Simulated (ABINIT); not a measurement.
Run report: LaRh₃C, geometry relaxation (part 1 of 4)

- system: LaRh₃C (Pm-3m, 5 atoms in the cell)
- method: Kohn-Sham DFT of a periodic cell, LDA, JTH PAW LDA v2.0, no spin polarisation (ABINIT 10.8.3)

The structure derives from a Materials Project entry.

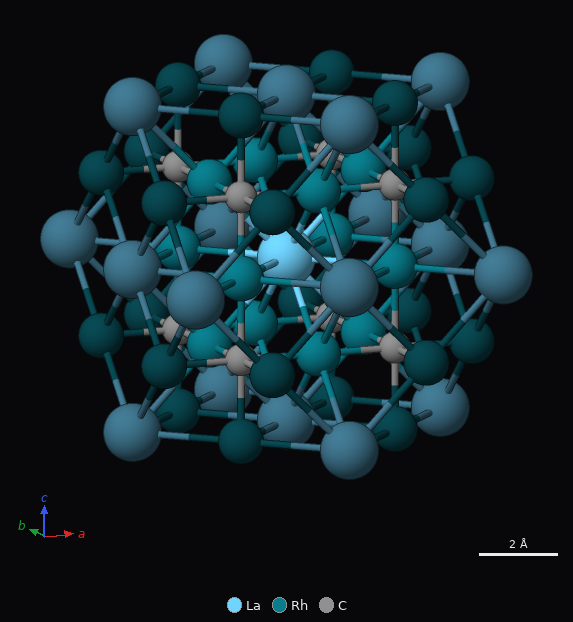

Figure 1. The structure as given in the input (ball-and-stick view of the cell of the calculation, seen slightly off an axis; neighbours outside the cell are drawn fainter). An atom can appear more than once, as a periodic image.

Input:
```
# Pseudopotentials
pp_dirpath "./"
pseudos "La.LDA_PW-JTH.xml, Rh.LDA_PW-JTH.xml, C.LDA_PW-JTH.xml"

# Structure
acell 4.266945 4.266945 4.266945 Angstrom
rprim
     1.0000000000     0.0000000000     0.0000000000
     0.0000000000     1.0000000000     0.0000000000
     0.0000000000     0.0000000000     1.0000000000
ntypat 3
znucl 57 45 6
natom 5
typat 1 2 2 2 3
chkprim 0
chksymtnons 0
tolsym 1.0e-6
xred
            1/2            1/2            1/2
            0.0            0.0            1/2
            0.0            1/2            0.0
            1/2            0.0            0.0
            0.0            0.0            0.0

# Plane-wave basis
ecut 20.0
pawecutdg 40.0
ecutsm 0.5

# k points
kptopt 1
ngkpt 4 4 4
nshiftk 1
shiftk 0.0 0.0 0.0

# Exchange and correlation
ixc 7

# Bands and occupations
nband 43
occopt 3
tsmear 0.00183747

# SCF cycle
nstep 80
tolvrs 1.0e-10

# Output
iomode 3
prteig 0
prtebands 0
prtwf 0
prtden 0

# Relaxation
ionmov 2
optcell 2
ntime 50
tolmxf 2.0e-5
dilatmx 1.08
```

Machine: 1 thread of Arm Neoverse V2, 24 GiB of memory available, shared host.

Launch command:
```bash
abinit run.abi > log 2>&1
```

What the program printed:
```
.Version 10.8.3 of ABINIT
 Symmetries : space group Pm -3 m (#221); Bravais cP (primitive cubic)
================================================================================
 Values of the parameters that define the memory need of the present run
     intxc =       0    ionmov =       2      iscf =      17    lmnmax =      32
     lnmax =       8     mgfft =      36  mpssoang =       4    mqgrid =    3001
     natom =       5  nloc_mem =       2    nspden =       1   nspinor =       1
    nsppol =       1      nsym =      48    n1xccc =       1    ntypat =       3
    occopt =       3   xclevel =       1
       mpw =        2840          nfft =       46656          nkpt =          10
 PAW method is used; the additional fine FFT grid is defined by:
   mgfftf=        50    nfftf =    125000
================================================================================
================================================================================

--------------------------------------------------------------------------------
------------- Echo of variables that govern the present computation ------------
--------------------------------------------------------------------------------
 -outvars: echo values of preprocessed input variables --------
            acell      8.0633574443E+00  8.0633574443E+00  8.0633574443E+00 Bohr
              amu      1.38905500E+02  1.02905500E+02  1.20110000E+01
          chkprim           0
      chksymtnons           0
          dilatmx      1.08000000E+00
             ecut      2.00000000E+01 Hartree
           ecutsm      5.00000000E-01 Hartree
           ionmov           2
              ixc           7
         kptrlatt        4    0    0      0    4    0      0    0    4
          kptrlen      3.22534298E+01
            natom           5
            nband          43
            ngfft          36      36      36
          ngfftdg          50      50      50
             nkpt          10
            nstep          80
             nsym          48
            ntime          50
           ntypat           3
           occopt           3
          optcell           2
        pawecutdg      4.00000000E+01 Hartree
           prtden           0
        prtebands           0
           prteig           0
            prtwf           0
          spgroup         221
           tolmxf      2.00000000E-05
           tolsym      1.00000000E-06
           tolvrs      1.00000000E-10
           tsmear      1.83747000E-03 Hartree
            typat      1  2  2  2  3
           useylm           1
           xangst      2.1334725000E+00  2.1334725000E+00  2.1334725000E+00
                       0.0000000000E+00  0.0000000000E+00  2.1334725000E+00
                       0.0000000000E+00  2.1334725000E+00  0.0000000000E+00
                       2.1334725000E+00  0.0000000000E+00  0.0000000000E+00
                       0.0000000000E+00  0.0000000000E+00  0.0000000000E+00
            xcart      4.0316787222E+00  4.0316787222E+00  4.0316787222E+00
                       0.0000000000E+00  0.0000000000E+00  4.0316787222E+00
                       0.0000000000E+00  4.0316787222E+00  0.0000000000E+00
                       4.0316787222E+00  0.0000000000E+00  0.0000000000E+00
                       0.0000000000E+00  0.0000000000E+00  0.0000000000E+00
             xred      5.0000000000E-01  5.0000000000E-01  5.0000000000E-01
                       0.0000000000E+00  0.0000000000E+00  5.0000000000E-01
                       0.0000000000E+00  5.0000000000E-01  0.0000000000E+00
                       5.0000000000E-01  0.0000000000E+00  0.0000000000E+00
                       0.0000000000E+00  0.0000000000E+00  0.0000000000E+00
            znucl       57.00000   45.00000    6.00000

================================================================================

 chkinp: Checking input parameters for consistency.

================================================================================
== DATASET  1 ==================================================================

--- !DatasetInfo
iteration_state: {dtset: 1, }
dimensions: {natom: 5, nkpt: 10, mband: 43, nsppol: 1, nspinor: 1, nspden: 1, mpw: 2840, }
cutoff_energies: {ecut:  20.0, pawecutdg:  40.0, }
electrons: {nelect:   6.60000000E+01, charge:   0.00000000E+00, occopt:   3.00000000E+00, tsmear:   1.83747000E-03, }
meta: {optdriver: 0, ionmov: 2, optcell: 2, iscf: 17, paral_kgb: 0, }
...

 Exchange-correlation functional for the present dataset will be:
  LDA: Perdew-Wang 92 LSD fit to Ceperley-Alder data - ixc=7
  J.P.Perdew and Y.Wang, PRB 45, 13244 (1992)

 Real(R)+Recip(G) space primitive vectors, cartesian coordinates (Bohr,Bohr^-1):
 R(1)=  8.0633574  0.0000000  0.0000000  G(1)=  0.1240178  0.0000000  0.0000000
 R(2)=  0.0000000  8.0633574  0.0000000  G(2)=  0.0000000  0.1240178  0.0000000
 R(3)=  0.0000000  0.0000000  8.0633574  G(3)=  0.0000000  0.0000000  0.1240178
 Unit cell volume ucvol=  5.2426122E+02 bohr^3
 Angles (23,13,12)=  9.00000000E+01  9.00000000E+01  9.00000000E+01 degrees

 Coarse grid specifications (used for wave-functions):

 getcut: wavevector=  0.0000  0.0000  0.0000  ngfft=  36  36  36
         ecut(hartree)=     23.328   => boxcut(ratio)=   2.05344

 Fine grid specifications (used for densities):

 getcut: wavevector=  0.0000  0.0000  0.0000  ngfft=  50  50  50
         ecut(hartree)=     46.656   => boxcut(ratio)=   2.01667

--- Pseudopotential description ------------------------------------------------
- pspini: atom type   1  psp file is ./La.LDA_PW-JTH.xml
 Pseudopotential format is: paw10
 basis_size (lnmax)=  8 (lmn_size= 32), orbitals=   0   0   1   1   2   2   3   3
 Spheres core radius: rc_sph= 2.51647158
 Shapefunction is SIN type: shapef(r)=[sin(pi*r/rshp)/(pi*r/rshp)]**2
 Radius for shape functions =  1.95079210
 Compensation charge density is not taken into account in XC energy/potential

- pspini: atom type   2  psp file is ./Rh.LDA_PW-JTH.xml
 Pseudopotential format is: paw10
 basis_size (lnmax)=  6 (lmn_size= 18), orbitals=   0   0   1   1   2   2
 Spheres core radius: rc_sph= 2.21251062
 Shapefunction is SIN type: shapef(r)=[sin(pi*r/rshp)/(pi*r/rshp)]**2
 Radius for shape functions =  2.00372819
 Compensation charge density is not taken into account in XC energy/potential

- pspini: atom type   3  psp file is ./C.LDA_PW-JTH.xml
 Pseudopotential format is: paw10
 basis_size (lnmax)=  4 (lmn_size=  8), orbitals=   0   0   1   1
 Spheres core radius: rc_sph= 1.50736703
 Shapefunction is SIN type: shapef(r)=[sin(pi*r/rshp)/(pi*r/rshp)]**2
 Radius for shape functions =  1.30052589
 Compensation charge density is not taken into account in XC energy/potential

   8.76810319E+03                                ecore*ucvol(ha*bohr**3)
--------------------------------------------------------------------------------

================================================================================

=== [ionmov= 2] Broyden-Fletcher-Goldfarb-Shanno method (forces)
================================================================================

--- Iteration: ( 1/50) Internal Cycle: (1/1)
--------------------------------------------------------------------------------

---SELF-CONSISTENT-FIELD CONVERGENCE--------------------------------------------

--- !BeginCycle
iteration_state: {dtset: 1, itime: 1, icycle: 1, }
solver: {iscf: 17, nstep: 80, nline: 4, wfoptalg: 10, }
tolerances: {tolvrs: 1.00E-10, }
...

     iter   Etot(hartree)      deltaE(h)  residm     nres2
 ETOT  1  -366.42522444826    -3.664E+02 5.509E+00 4.249E+02
 ETOT  2  -376.18662209458    -9.761E+00 1.746E+00 6.144E+02
 ETOT  3  -373.64384574565     2.543E+00 2.252E-01 1.058E+02
 ETOT  4  -373.39218083236     2.517E-01 7.549E-02 5.368E+01
 ETOT  5  -373.21952472286     1.727E-01 1.640E-02 2.653E+01
 ETOT  6  -373.13841286195     8.111E-02 8.944E-03 1.562E+01
 ETOT  7  -373.03505520178     1.034E-01 6.177E-02 1.707E+00
 ETOT  8  -373.02860520196     6.450E-03 2.023E-01 3.416E-01
 ETOT  9  -373.02829705381     3.081E-04 2.145E-02 2.613E-01
 ETOT 10  -373.02664784045     1.649E-03 1.949E-01 4.263E-02
 ETOT 11  -373.02671255499    -6.471E-05 1.360E-02 2.207E-02
 ETOT 12  -373.02663282442     7.973E-05 3.400E-03 2.995E-03
 ETOT 13  -373.02666054285    -2.772E-05 5.048E-03 2.580E-03
 ETOT 14  -373.02664366260     1.688E-05 2.201E-03 1.239E-04
 ETOT 15  -373.02664386596    -2.034E-07 1.761E-03 1.045E-05
 ETOT 16  -373.02664390533    -3.937E-08 9.716E-04 4.388E-06
 ETOT 17  -373.02664389884     6.493E-09 2.503E-03 5.973E-07
 ETOT 18  -373.02664389656     2.271E-09 3.304E-03 6.577E-08
 ETOT 19  -373.02664389639     1.722E-10 2.651E-03 7.980E-09
 ETOT 20  -373.02664389640    -4.320E-12 2.439E-03 6.621E-10
 ETOT 21  -373.02664389639     2.501E-12 1.078E-03 2.190E-10
 ETOT 22  -373.02664389639     5.116E-13 1.041E-03 3.143E-11

 At SCF step   22       nres2   =  3.14E-11 < tolvrs=  1.00E-10 =>converged.

 Cartesian components of stress tensor (hartree/bohr^3)
  sigma(1 1)=  4.33177220E-04  sigma(3 2)=  0.00000000E+00
  sigma(2 2)=  4.33177220E-04  sigma(3 1)=  0.00000000E+00
  sigma(3 3)=  4.33177220E-04  sigma(2 1)=  0.00000000E+00

--- !ResultsGS
iteration_state: {dtset: 1, itime: 1, icycle: 1, }
comment   : Summary of ground state results
lattice_vectors:
- [  8.0633574,   0.0000000,   0.0000000, ]
- [  0.0000000,   8.0633574,   0.0000000, ]
- [  0.0000000,   0.0000000,   8.0633574, ]
lattice_lengths: [   8.06336,    8.06336,    8.06336, ]
lattice_angles: [ 90.000,  90.000,  90.000, ] # degrees, (23, 13, 12)
lattice_volume:   5.2426122E+02
convergence: {deltae:  5.116E-13, res2:  3.143E-11, residm:  1.041E-03, diffor: null, }
etotal    :  -3.73026644E+02
entropy   :   0.00000000E+00
fermie    :   4.13289225E-01
cartesian_stress_tensor: # hartree/bohr^3
- [  4.33177220E-04,   0.00000000E+00,   0.00000000E+00, ]
- [  0.00000000E+00,   4.33177220E-04,   0.00000000E+00, ]
- [  0.00000000E+00,   0.00000000E+00,   4.33177220E-04, ]
pressure_GPa:  -1.2745E+01
xred      :
- [  5.0000E-01,   5.0000E-01,   5.0000E-01, La]
- [  0.0000E+00,   0.0000E+00,   5.0000E-01, Rh]
- [  0.0000E+00,   5.0000E-01,   0.0000E+00, Rh]
- [  5.0000E-01,   0.0000E+00,   0.0000E+00, Rh]
- [  0.0000E+00,   0.0000E+00,   0.0000E+00,  C]
cartesian_forces: # hartree/bohr
- [ -0.00000000E+00,  -0.00000000E+00,  -0.00000000E+00, ]
- [ -0.00000000E+00,  -0.00000000E+00,  -0.00000000E+00, ]
- [ -0.00000000E+00,  -0.00000000E+00,  -0.00000000E+00, ]
- [ -0.00000000E+00,  -0.00000000E+00,  -0.00000000E+00, ]
- [ -0.00000000E+00,  -0.00000000E+00,  -0.00000000E+00, ]
force_length_stats: {min:   0.00000000E+00, max:   0.00000000E+00, mean:   0.00000000E+00, }
...

 Integrated electronic density in atomic spheres:
 ------------------------------------------------
 Atom  Sphere_radius  Integrated_density
    1        2.51647          8.03305405
    2        2.21251         14.94174040
    3        2.21251         14.94174040
    4        2.21251         14.94174040
    5        1.50737          2.29183911

---OUTPUT-----------------------------------------------------------------------

 Cartesian coordinates (xcart) [bohr]
  4.03167872215579E+00  4.03167872215579E+00  4.03167872215579E+00
  0.00000000000000E+00  0.00000000000000E+00  4.03167872215579E+00
  0.00000000000000E+00  4.03167872215579E+00  0.00000000000000E+00
  4.03167872215579E+00  0.00000000000000E+00  0.00000000000000E+00
  0.00000000000000E+00  0.00000000000000E+00  0.00000000000000E+00
 Reduced coordinates (xred)
  5.00000000000000E-01  5.00000000000000E-01  5.00000000000000E-01
  0.00000000000000E+00  0.00000000000000E+00  5.00000000000000E-01
  0.00000000000000E+00  5.00000000000000E-01  0.00000000000000E+00
  5.00000000000000E-01  0.00000000000000E+00  0.00000000000000E+00
  0.00000000000000E+00  0.00000000000000E+00  0.00000000000000E+00
 Cartesian forces (fcart) [Ha/bohr]; max,rms= 0.00000E+00 0.00000E+00 (free atoms)
 -0.00000000000000E+00 -0.00000000000000E+00 -0.00000000000000E+00
 -0.00000000000000E+00 -0.00000000000000E+00 -0.00000000000000E+00
 -0.00000000000000E+00 -0.00000000000000E+00 -0.00000000000000E+00
 -0.00000000000000E+00 -0.00000000000000E+00 -0.00000000000000E+00
 -0.00000000000000E+00 -0.00000000000000E+00 -0.00000000000000E+00
 Gradient of E wrt nuclear positions in reduced coordinates (gred)
  0.00000000000000E+00  0.00000000000000E+00  0.00000000000000E+00
  0.00000000000000E+00  0.00000000000000E+00  0.00000000000000E+00
  0.00000000000000E+00  0.00000000000000E+00  0.00000000000000E+00
  0.00000000000000E+00  0.00000000000000E+00  0.00000000000000E+00
  0.00000000000000E+00  0.00000000000000E+00  0.00000000000000E+00
 Scale of Primitive Cell (acell) [bohr]
  8.06335744431158E+00  8.06335744431158E+00  8.06335744431158E+00
 Real space primitive translations (rprimd) [bohr]
  8.06335744431158E+00  0.00000000000000E+00  0.00000000000000E+00
  0.00000000000000E+00  8.06335744431158E+00  0.00000000000000E+00
  0.00000000000000E+00  0.00000000000000E+00  8.06335744431158E+00
 Unitary Cell Volume (ucvol) [Bohr^3]=  5.24261223613099E+02
 Angles (23,13,12)= [degrees]
  9.00000000000000E+01  9.00000000000000E+01  9.00000000000000E+01
 Lengths [Bohr]
  8.06335744431158E+00  8.06335744431158E+00  8.06335744431158E+00
 Stress tensor in cartesian coordinates (strten) [Ha/bohr^3]
  4.33177220478441E-04  0.00000000000000E+00  0.00000000000000E+00
  0.00000000000000E+00  4.33177220478448E-04  0.00000000000000E+00
  0.00000000000000E+00  0.00000000000000E+00  4.33177220478434E-04
 Total energy (etotal) [Ha]= -3.73026643896394E+02

--- Iteration: ( 2/50) Internal Cycle: (1/1)
--------------------------------------------------------------------------------

---SELF-CONSISTENT-FIELD CONVERGENCE--------------------------------------------

--- !BeginCycle
iteration_state: {dtset: 1, itime: 2, icycle: 1, }
solver: {iscf: 17, nstep: 80, nline: 4, wfoptalg: 10, }
tolerances: {tolvrs: 1.00E-10, }
...
```

Cost: the LDA cell relaxation behind this (5 atoms in its input) took 4 min on one thread of Arm Neoverse V2. The machine was shared, so the time is rough.
